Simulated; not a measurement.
System: NaZr$_{5}$ (slab).

The calculation's input:

```
crystal:
  lattice:
    - [4.9237470465, 0.0, 0.0]
    - [-2.4618735233, 4.2640900241, 0.0]
    - [0.0, 0.0, 20.8069430198]
  atoms:
    - { symbol: Zr, position: [0.6666666667, 0.3333333333, 0.1922435216] }
    - { symbol: Zr, position: [0.3333333333, 0.6666666667, 0.2405473814] }
    - { symbol: Zr, position: [0.0, 0.0, 0.283618853] }
    - { symbol: Zr, position: [0.6666666667, 0.3333333333, 0.3199330882] }
    - { symbol: Zr, position: [0.3333333333, 0.6666666667, 0.3752085548] }
    - { symbol: Na, position: [0.8888888889, 0.1111111111, 0.56601025] }
basis:
  ecutwfc: 420
kpoints:
  mp_grid: { grid: [6, 6, 1] }
hamiltonian:
  xc: lda
scf:
  occupations: { method: gaussian, width: 0.1 }
output:
  forces: true
  eigenvalues: true
  write_density: true
  write_potential: true
  elf: true
  volumetric_format: npy
efield:
  axis: 3
  dipole_correction: true
  ramp_width: 0.04
```

Run with:

```sh
dft run input.yaml --threads 1 --pin off --max-ram 3072MiB --backend cpu --events-out ev --progress --plain --runs-dir out
```

Not relaxed (largest force 0.8 eV/Å); computed without spin polarisation.

Level of theory: DFT LDA, scalar-relativistic, plane waves, PAW.

Predict the valence pseudo-density and electron localisation function between the atoms.

Zr–Zr (2.66 Å): ρ at the midpoint is about 0.37 e/Å³; the ELF is about 0.20 at the midpoint; no shared electron pair shows on this line.
Zr–Zr (2.80 Å): the density is about 0.3 e/Å³ at the midpoint; the ELF is about 0.20 at the midpoint (no localised pair shows between them).
Zr–Zr (2.94 Å): ρ at the midpoint is about 0.22 e/Å³; the ELF is about 0.15 at the midpoint (no localised pair shows between them).
Zr–Zr (3.02 Å): the density is about 0.21 e/Å³ at the midpoint; the ELF is about 0.20 at the midpoint; no localised pair shows between them.

Metal or insulator at this level of theory?

It is gapless in this calculation (a metal or semimetal).

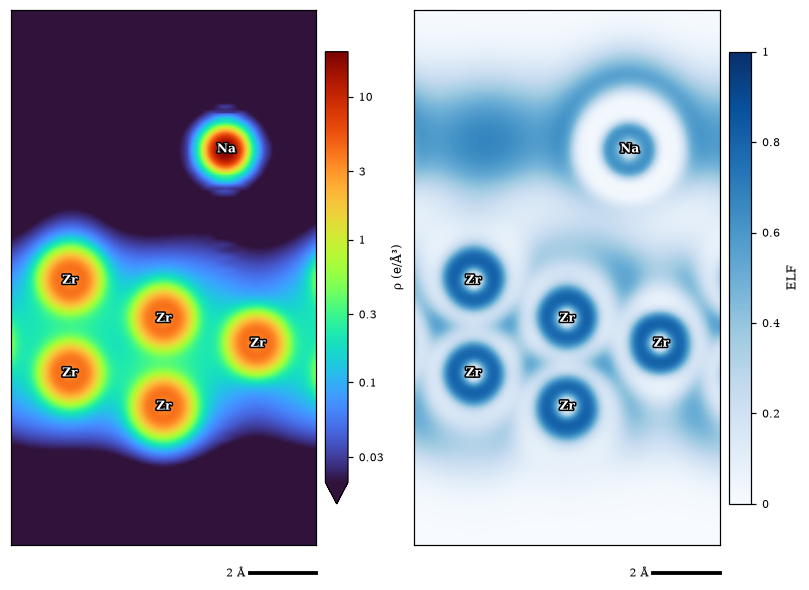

Computed valence pseudo-density and electron localisation function on the (110) plane of the calculation cell, a cut from vacuum to vacuum, in this order. 

Timing: the LDA single point behind this (6 atoms in its input) took 31 s on one thread of Arm Neoverse V1. The host was shared, and the program was a development build.
